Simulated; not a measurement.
## Single-point calculation, with input and output: Al

System: Al (8 atoms in the cell).
Method: DFT, LDA, plane waves, PAW, no spin polarisation.

The structure derives from a Materials Project entry. Figures and captions count atoms from 1; the log counts them from 0 in places.

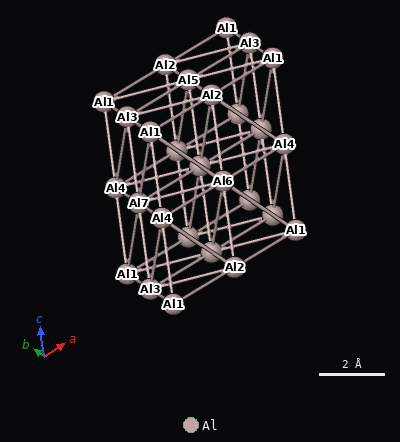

Figure 1. The structure (ball-and-stick view of the cell of the calculation, seen slightly off an axis; atoms are numbered from 1 in the order of the input). Near neighbours in the crystal (not all of them lie inside the picture): Al has 12 Al at 2.86 Å.

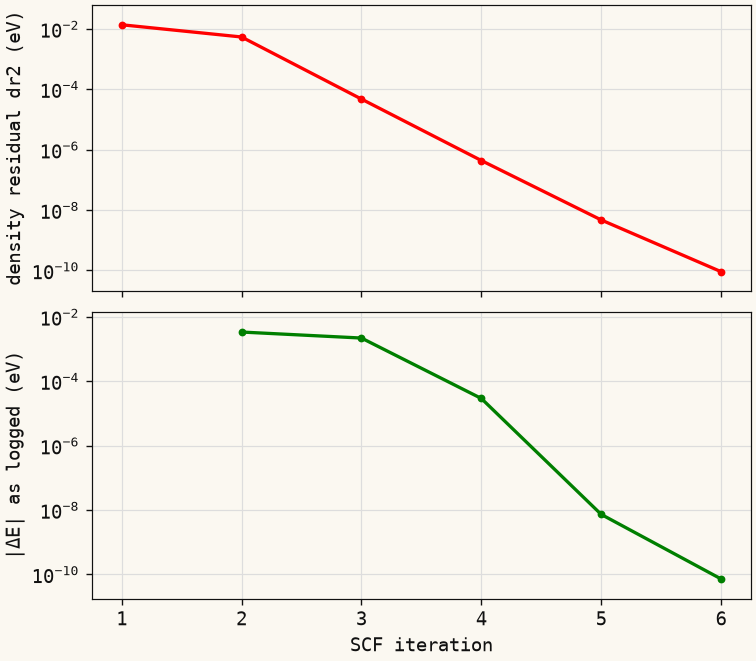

Figure 2. Convergence of the self-consistent field: density residual dr2 and size of the energy change against the SCF iteration. The residual falls at every step.

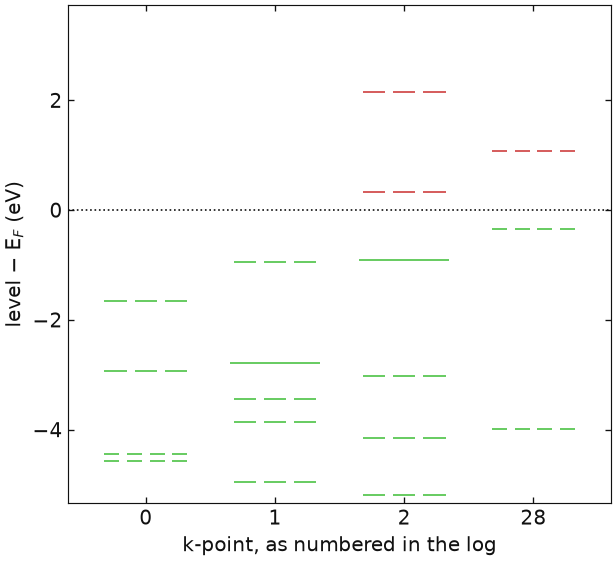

Figure 3. Kohn–Sham levels near the Fermi level (dotted) at the few k-points that the log prints; levels within 0.02 eV of each other stand side by side. The system is metallic on the full mesh.

These pictures come from the run below.

**Input**
```yaml
crystal:
  lattice:
    - [-4.0416209214, 4.0416209214, 0.0]
    - [-4.0416209214, 0.0, 4.0416209214]
    - [0.0, 4.0416209214, 4.0416209214]
  atoms:
    - { symbol: Al, position: [0.0, 0.0, 0.0] }
    - { symbol: Al, position: [0.5, 0.0, 0.0] }
    - { symbol: Al, position: [0.0, 0.5, 0.0] }
    - { symbol: Al, position: [0.0, 0.0, 0.5] }
    - { symbol: Al, position: [0.5, 0.5, 0.0] }
    - { symbol: Al, position: [0.5, 0.0, 0.5] }
    - { symbol: Al, position: [0.0, 0.5, 0.5] }
    - { symbol: Al, position: [0.5, 0.5, 0.5] }
kpoints:
  mp_grid: { grid: [8, 8, 8] }
hamiltonian:
  xc: lda
scf:
  occupations: { method: gaussian, width: 0.1 }
output:
  forces: true
  eigenvalues: true
  stress: true
accuracy: medium
```

Command:
```bash
dft run input.yaml --threads 1 --pin off --max-ram 2560MiB --backend cpu --events-out ev --progress --plain --runs-dir out
```

**The program's output**
```
Engine: dft, x86_64-unknown-linux-gnu
Pseudopotentials: kind: paw
Pseudopotential: Al, paw, valence charge 3, recommended cutoff 420 eV (normal), Al.paw
Functional definition: SPW92
  exchange = slater_x
  correlation = pw_c
Crystal: 8 atoms, lattice volume = 132.037 Å³
Basis set: ecut = 420 eV, 2637 PW (Γ)
Bands: 20, of which v1, the nominal top of the filled ones, is band 12 counted from 1 (11 counted from 0)
Symmetry: 384 space group operations
Space group: Fm-3m (ITA 225), of the structure as read, at distance tolerance 5.1e-5 Å
k-points: 29 of 512
Non-local potential: Al, projectors of the file, l = 0: 2, l = 1: 2, l = 2: 1
PAW form: soft (Blöchl's): semilocal exchange-correlation on the pseudo side does not see the compensation charge
PAW frozen core: Al, regenerated for the run's functional, and the local potential with it (the file was generated under x = pbe(κ = 0.804, μ = 0.2195149727645171), c = pbe(β = 0.06672455060314922))
PAW one-centre angular grid: Al, 110 points (default); XC on 64 Gauss nodes
Initial density: superposition of atomic densities (neutral atoms: chi_scale 0, normalization atom), corrected by the library's trained network
Initial wavefunctions: pseudopotential atomic-orbital guess
Functional: x = slater, c = lda
SCF iter   1: F=—  HF=-4103.017024 eV  |F-HF|=—  |Δ(HF+E_count)|=         —  Δρ=3.31e-3  dr2=1.37e-2  ethr=1.77e-3  ⟨swp⟩=6.4  Hψ=3258  notcnv=0
preconditioner: auto → Kerker (q_TF=auto, 2.053 Å⁻¹)  [metal: Δε(μ)=0.098 eV  Ē_g=6.746 eV  σ=0.100 eV  W_gap=0.50  n_scr=14 (ndim 8)  ℏωp=15.8 eV  f_vac=0.000  D(μ)=2.07/eV (n_scr^D=14)]
SCF iter   2: F=—  HF=-4103.013639 eV  |F-HF|=—  |Δ(HF+E_count)|=   3.38e-3  Δρ=2.03e-3  dr2=5.40e-3  ethr=5.72e-5  ⟨swp⟩=1.0  Hψ=813  notcnv=0  defer=1
SCF iter   3: F=—  HF=-4103.011441 eV  |F-HF|=—  |Δ(HF+E_count)|=   2.20e-3  Δρ=1.85e-4  dr2=4.75e-5  ethr=2.25e-5  ⟨swp⟩=1.9  Hψ=834  notcnv=0  defer=1
SCF iter   4: F=—  HF=-4103.011412 eV  |F-HF|=—  |Δ(HF+E_count)|=   2.92e-5  Δρ=2.82e-5  dr2=4.38e-7  ethr=1.98e-7  ⟨swp⟩=2.0  Hψ=815  notcnv=0  defer=1
iter 5 did not close the SCF: its close was put off for the readings that it lacked (scf_convergence_deferred on its scf_iter line)
SCF iter   5: F=-4103.011412 eV  HF=-4103.011412 eV  |F-HF|=7.37e-11  |Δ(HF+E_count)|=   7.29e-9  Δρ=2.24e-6  dr2=4.71e-9  ethr=1.82e-9  ⟨swp⟩=1.3  Hψ=587  notcnv=0  defer=1
SCF iter   6: F=-4103.011412 eV  HF=-4103.011412 eV  |F-HF|=1.46e-11  |Δ(HF+E_count)|=  7.19e-11  Δρ=2.78e-7  dr2=9.12e-11  ethr=1.96e-11  ⟨swp⟩=5.6  Hψ=2099  notcnv=0
SCF 1 converged in 6 iterations: F = -4103.011412 eV  dr2 = 9.12e-11
  greatest PAW one-centre occupation: 0.458 electrons in one spin orbital (limit 2), on the Al atom at site 7 (counted from 0), in its partial waves of l = 0
SCF converged after 6 iterations
Free energy (F): -4103.011412 eV
Harris-Foulkes:  -4103.011412 eV  (|F-HF|=1.46e-11)
Internal energy: -4103.001108 eV  (E = F + TS)
E sigma→0 (E₀):  -4103.006260 eV
Entropy (-TS):   -0.010304 eV (-1.288 meV/atom)
Fermi energy:    7.774190 eV
--- Per-component energies (eV) ---
  E_band       = 79.862273
  E_kinetic    = 182.584379
  E_local      = 74.112371  (includes V_loc(G=0)·N_el)
  E_nonlocal   = 87.581528
  E_hartree    = 0.801616
  E_xc         = -314.594949
  E_vxc        = -234.271424  (∫ρ·V_xc dr)
  E_paw        = -3545.867204  (= ΣΔE_a)
  E_vpaw       = -31.747771  (= ΣTr[D̂ρ^β])
  E_aug_tail   = -0.000032  (compensation charges beyond the density's cutoff)
  E_ewald      = -588.064549
  E_core_change = 0.445732  (= ΣΔE_core)
  E_smearing   = -0.010304  (= −TS)
  E_closure    = 0.000000  (closes the sum)
  Σ components = -4103.011412   (vs F -4103.011412, Δ=0.00e0)
--- Forces (eV/Å), atoms counted from 1 ---
  atom   1  Al     0.00000000     0.00000000    -0.00000000
  atom   2  Al     0.00000000    -0.00000000     0.00000000
  atom   3  Al     0.00000000     0.00000000    -0.00000000
  atom   4  Al     0.00000000     0.00000000    -0.00000000
  atom   5  Al     0.00000000     0.00000000     0.00000000
  atom   6  Al     0.00000000    -0.00000000     0.00000000
  atom   7  Al     0.00000000     0.00000000    -0.00000000
  atom   8  Al     0.00000000    -0.00000000     0.00000000
  max |Σ_I F_I| component: 3.12e-31 eV/Å
--- Stress (GPa, compression-positive) ---
       -3.353944       0.000000      -0.000000
       -0.000000      -3.353944      -0.000000
       -0.000000      -0.000000      -3.353944
  P = ⅓ Tr σ = -3.3539 GPa (-33.539 kbar)
--- Band table (eV; the first three rows and the last of 29) ---
  k-point 0: bands = ["-3.3605", "3.1955", "3.1955", "3.1955", "3.1955", "3.3349", "3.3349", "3.3349", "3.3349", "4.8457", "4.8457", "4.8457", "6.1129", "6.1129", "6.1129", "12.9966", "12.9966", "12.9966", "13.2717", "13.2717"]
  k-point 1: bands = ["-3.2546", "1.7373", "2.8207", "2.8207", "2.8207", "3.9095", "3.9095", "3.9095", "4.3276", "4.3276", "4.3276", "4.9783", "6.8245", "6.8245", "6.8245", "11.5510", "11.5510", "11.5510", "13.3612", "13.3612"]
  k-point 2: bands = ["-2.9373", "0.4026", "2.5844", "2.5844", "2.5844", "3.6277", "3.6277", "3.6277", "4.7436", "4.7436", "4.7436", "6.8679", "8.0988", "8.0988", "8.0988", "9.9278", "9.9278", "9.9278", "13.6297", "13.6297"]
  k-point 28: bands = ["-0.5636", "-0.5636", "-0.5636", "-0.5636", "3.7906", "3.7906", "3.7906", "3.7906", "7.4271", "7.4271", "7.4271", "7.4271", "8.8508", "8.8508", "8.8508", "8.8508", "11.5689", "11.5689", "11.5689", "11.5689"]
```

**Summary**

```tsv
quantity	value
outcome	converged
space group (tolerance 0.01 Å)	Fm-3m (225)
electrons treated	24
free energy	−4103.0114 eV
Fermi energy	7.774 eV
gap on the k-point mesh	none (metallic)
pressure	−3.35 GPa
largest force (length of the vector)	under 0.001 eV/Å
hardware	1 thread of Intel Xeon (Granite Rapids), 64 GiB of memory available, shared host
wall time	2.2 s
peak memory	0.41 GiB
```

**Notes**

Settings chosen away from the usual ones: accuracy set to medium; hamiltonian.xc set to lda (from pbe); basis.ecutwfc removed.
